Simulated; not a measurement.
# Run report: Al16In15Sb32Mo, single-point calculation (part 1 of 2)

System: Al16In15Sb32Mo (defect cell, 64 atoms in the cell).
Method: DFT PBE, scalar-relativistic, plane waves, PAW, spin-polarised.

The structure derives from a Materials Project entry.

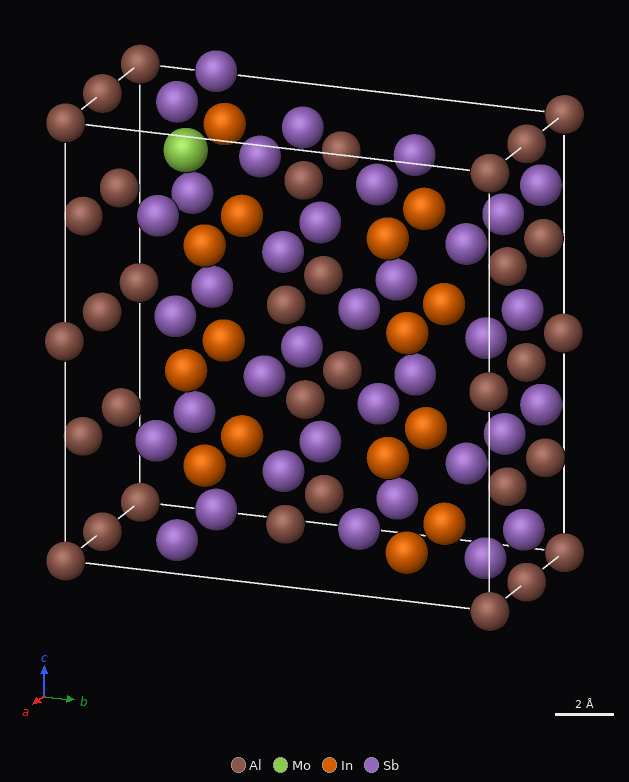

*The structure as given in the input (spheres-only view of the cell of the calculation, seen slightly off an axis).*

### Results in brief

| quantity | value |
| --- | --- |
| outcome | converged |
| electrons treated | 737 |
| free energy | −305023.2880 eV |
| Fermi energy | 6.608 eV |
| gap on the k-point mesh | none (metallic) |
| net moment of the cell | 2.01 μB |
| integrated absolute moment | 2.54 μB |
| largest force (length of the vector) | 0.050 eV/Å |
| hardware | 8 threads of Arm Neoverse V1, 24 GiB of memory available, shared host |
| wall time | 70 s (CPU time 8.7 min) |
| peak memory | 7.4 GiB |

Notes on the run: the state was not tested for a lower one. The k-point mesh is coarse for a cell of this size, so the results may not be converged.

### Input file
```yaml
crystal:
  lattice:
    - [4.552476, 7.885119, 0.0]
    - [0.0, -2.628373, -14.805844]
    - [-13.657429, 7.88512, -1.0e-06]
  atoms:
    - { symbol: Al, position: [0.9991793139, 1.0012664779, 0.9987941583], spin: 0.01 }
    - { symbol: Al, position: [0.5027338255, 1.0004950966, 0.9990361448], spin: 0.01 }
    - { symbol: Al, position: [0.7496725854, 0.9986862399, 0.7521316521], spin: 0.01 }
    - { symbol: Al, position: [0.6262714119, 0.4967146393, 0.8744150936], spin: 0.01 }
    - { symbol: Al, position: [0.2492144677, 0.9955824876, 0.7489085113] }
    - { symbol: Al, position: [0.1224382776, 0.4964857048, 0.8744472264], spin: 0.01 }
    - { symbol: Al, position: [0.5001346157, 0.9993573591, 0.4999606291] }
    - { symbol: Al, position: [0.3749349026, 0.4989902046, 0.6242442498] }
    - { symbol: Al, position: [0.999506142, 0.9983037431, 0.4997428987] }
    - { symbol: Al, position: [0.8746702179, 0.4990053866, 0.6238824178] }
    - { symbol: Al, position: [0.2504035005, 1.0002300471, 0.2487928763] }
    - { symbol: Al, position: [0.124800584, 0.4995832147, 0.3742230685] }
    - { symbol: Al, position: [0.749943773, 0.9982788827, 0.2496120228] }
    - { symbol: Al, position: [0.6256805091, 0.5004836907, 0.3746021632] }
    - { symbol: Al, position: [0.8758268948, 0.4977398934, 0.1233406947], spin: 0.01 }
    - { symbol: Al, position: [0.3752439376, 0.5009007122, 0.1251199973] }
    - { symbol: Mo, position: [0.8124288583, 0.2513765659, 0.940340704], spin: 1.2 }
    - { symbol: In, position: [0.3142135307, 0.2556242492, 0.9333682165], spin: 0.02 }
    - { symbol: In, position: [0.5647012083, 0.2524676121, 0.6895336077], spin: 0.01 }
    - { symbol: In, position: [0.437403371, 0.7475912074, 0.8129202735] }
    - { symbol: In, position: [0.061135493, 0.2518137973, 0.6894476356], spin: 0.01 }
    - { symbol: In, position: [0.9366853912, 0.7494431937, 0.8123980581] }
    - { symbol: In, position: [0.3128947998, 0.2530810494, 0.4391561988] }
    - { symbol: In, position: [0.1873027716, 0.7502930567, 0.5624301914] }
    - { symbol: In, position: [0.8131840472, 0.2523460636, 0.4379377758] }
    - { symbol: In, position: [0.6879663606, 0.751789091, 0.5636069215] }
    - { symbol: In, position: [0.0602054456, 0.2519952145, 0.1863166547], spin: 0.01 }
    - { symbol: In, position: [0.9377780515, 0.7498967666, 0.311920661] }
    - { symbol: In, position: [0.5660944211, 0.2527146023, 0.1872323932], spin: 0.01 }
    - { symbol: In, position: [0.4379144169, 0.7518179433, 0.313087241] }
    - { symbol: In, position: [0.6882246846, 0.7504457362, 0.0623261954] }
    - { symbol: In, position: [0.1886627658, 0.7516873051, 0.0615562753] }
    - { symbol: Sb, position: [0.6703091942, 0.6769042954, 0.8915490065] }
    - { symbol: Sb, position: [0.167241872, 0.6773582197, 0.8913312294] }
    - { symbol: Sb, position: [0.4192971999, 0.6787694603, 0.6408352482] }
    - { symbol: Sb, position: [0.2937881424, 0.1759834367, 0.7641305913], spin: 0.03 }
    - { symbol: Sb, position: [0.9192910873, 0.6788996061, 0.6408082792] }
    - { symbol: Sb, position: [0.794915571, 0.1828632786, 0.7801462527], spin: -0.02 }
    - { symbol: Sb, position: [0.1698591006, 0.679311275, 0.3908650959] }
    - { symbol: Sb, position: [0.0433570445, 0.1787886142, 0.5167829414] }
    - { symbol: Sb, position: [0.6698758809, 0.6804946714, 0.3916476434] }
    - { symbol: Sb, position: [0.5453718706, 0.1799320861, 0.5169784496] }
    - { symbol: Sb, position: [0.9210794482, 0.6789757701, 0.139382156] }
    - { symbol: Sb, position: [0.7945572447, 0.1787713672, 0.2662277023] }
    - { symbol: Sb, position: [0.4198397448, 0.6810429434, 0.141383062] }
    - { symbol: Sb, position: [0.2950064777, 0.1811191165, 0.2649467939] }
    - { symbol: Sb, position: [0.5593592205, 0.1864529057, 0.0089351946], spin: -0.02 }
    - { symbol: Sb, position: [0.0336659542, 0.1862253276, 0.008314069], spin: -0.02 }
    - { symbol: Sb, position: [0.8592240549, 0.4346732352, 0.9530759698], spin: -0.02 }
    - { symbol: Sb, position: [0.3618201422, 0.4481212202, 0.9542535358], spin: 0.01 }
    - { symbol: Sb, position: [0.6112829915, 0.4454177246, 0.7032730206] }
    - { symbol: Sb, position: [0.4851225985, 0.9419846575, 0.8291744074] }
    - { symbol: Sb, position: [0.1105116502, 0.4450328494, 0.7032273422] }
    - { symbol: Sb, position: [0.9860065777, 0.9430860511, 0.8287843111] }
    - { symbol: Sb, position: [0.3614470215, 0.4459265131, 0.4532834545] }
    - { symbol: Sb, position: [0.2358622658, 0.9438348397, 0.5780210343] }
    - { symbol: Sb, position: [0.8610979856, 0.4455208844, 0.4531170396] }
    - { symbol: Sb, position: [0.7361668691, 0.9459994331, 0.5807620147] }
    - { symbol: Sb, position: [0.1117097737, 0.4454533106, 0.203380878] }
    - { symbol: Sb, position: [0.9866461097, 0.9437802397, 0.3281585025] }
    - { symbol: Sb, position: [0.6118602727, 0.4465212091, 0.203307996] }
    - { symbol: Sb, position: [0.4855664681, 0.9455664617, 0.3286664838] }
    - { symbol: Sb, position: [0.7365928934, 0.9443774528, 0.0785376279] }
    - { symbol: Sb, position: [0.2370458531, 0.9471465379, 0.0769222988] }
magnetization:
  spin_polarized: true
basis:
  ecutwfc: 420
  fft_grid_basis: typed
kpoints:
  mp_grid: { grid: [1, 1, 1] }
hamiltonian:
  xc: pbe
  pseudopotentials: { kind: paw }
scf:
  occupations: { method: gaussian, width: 0.05 }
  n_extra_bands: 23
output:
  forces: true
  stress: false
  eigenvalues: true
  bader: false
  write_density: false
  volumetric_format: npy
  populations: true
  band_densities:
    - { e_range: [-0.25, 0.25] }
    - { e_range: [-1.2, 0.0] }
    - { e_range: [0.0, 1.2] }
    - { e_range: [-3.73, -3.48] }
  dos:
    e_range: [-30, 8]
    de: 0.02
    method: { smearing: { sigma: 0.03, scheme: gaussian } }
    projected: { site_lists: { Al: [Al], In: [In], Mo: [Mo], Sb: [Sb] } }
checkpoint:
  read: start.run
  write: ck
  compress: false
  write_wavefunctions: false
  write_every: 100000
```

Run as:
```bash
dft run input.yaml --threads 8 --pin off --max-ram 16384MiB --backend cpu --events-out ev --progress --plain --runs-dir out
```

### Log
```
Warning: the band count 392 (scf.n_extra_bands) hosts the net moment |M| = 1.2800 μB (N_el = 737) but caps the reachable moment at 2·n_bands − N_el = 47.0000 μB, below the 444 bands that the automatic rule leaves for it — a moment growing past the seed, or the majority channel's smearing tail, pins there with fewer empty majority states than that count leaves; raise or omit scf.n_extra_bands unless the cap is intended
Warning: checkpoint.read: spin seed differs: saved deb8ad1062c2…, current 5669e668332b…; the loaded state replaces the seed-built initial guess (but the starting_ns of a DFT+U solve that opens without the state's occupation matrices), so the run may converge into the producing seed's basin, or, where the symmetry group that follows from this deck's starting moments and starting_ns does not hold the saved magnetisation, lose that magnetisation at its first build. Where atoms have moved since the state was saved, this difference can also decide whether moments are moved with them. A self-consistent run of this deck without the state starts from its starting moments and, under a DFT+U term, its starting_ns
scf.n_extra_bands = 23 over 369 filled bands (N_el = 737.0): the run solves 392 bands
Engine: dft, aarch64-unknown-linux-gnu
Pseudopotentials: kind: paw
Pseudopotential: Al, paw, valence charge 3, recommended cutoff 420 eV (normal), Al.paw
Pseudopotential: Mo, paw, valence charge 14, recommended cutoff 420 eV (normal), Mo.paw
Pseudopotential: In, paw, valence charge 13, recommended cutoff 420 eV (normal), In.paw
Pseudopotential: Sb, paw, valence charge 15, recommended cutoff 420 eV (normal), Sb.paw
Functional definition: PBE
  parameter kappa = 0.804
  parameter beta = 0.06672455060314922
  exchange = pbe_x(kappa = kappa, mu = beta*pi^2/3)
  correlation = pbe_c(beta = beta)
Crystal: 64 atoms, lattice volume = 2125.931 Å³
Basis set: ecut = 420 eV, 41609 PW (Γ), exchange–correlation on 128×216×216 points (8 copies of the dense FFT grid, shifted against one another)
Bands: 392, of which v1, the nominal top of the filled ones, is band 369 counted from 1 (368 counted from 0)
Symmetry: 1 space group operations
Space group: P1 (ITA 1), of the structure as read, at distance tolerance 1.3e-4 Å
Magnetic group: BNS 1.1 (UNI 1), of the structure as read, at distance tolerance 1.3e-4 Å
k-points: 1
Non-local potential: Al, projectors of the file, l = 0: 2, l = 1: 2, l = 2: 1
Non-local potential: Mo, projectors of the file, l = 0: 3, l = 1: 2, l = 2: 2, l = 3: 1
Non-local potential: In, projectors of the file, l = 0: 2, l = 1: 2, l = 2: 2, l = 3: 2
Non-local potential: Sb, projectors of the file, l = 0: 2, l = 1: 2, l = 2: 2, l = 3: 2
PAW form: soft (Blöchl's): semilocal exchange-correlation on the pseudo side does not see the compensation charge
PAW one-centre angular grid: Al, 110 points (default); XC on 64 Gauss nodes
PAW one-centre angular grid: Mo, 590 points (default); XC on 64 Gauss nodes
PAW one-centre angular grid: In, 590 points (default); XC on 64 Gauss nodes
PAW one-centre angular grid: Sb, 590 points (default); XC on 64 Gauss nodes
Initial density: read from a saved state, or passed on in memory by an earlier SCF of this step, an earlier step, the calling program or the single point that the run made first
Stability of the state it starts from, as read at its close in the collinear treatment: not read negative (Ritz values of 1 − χ₀K, real part plus size of imaginary part, from 0.72 to 0.83, by its mixing steps under no symmetry); its run was given moments
Starting moments: Σ|m| = 1.44 μB on 18 of 64 sites; this step starts from the density that it was given
Initial wavefunctions: pseudopotential atomic-orbital guess
Functional: x = pbe(κ = 0.804, μ = 0.2195149727645171), c = pbe(β = 0.06672455060314922)
iter 1 solved again at ethr=2.82e-7 eV; its pass at ethr=3.10e-3 eV (dr2=2.08e-3 eV) is discarded
```
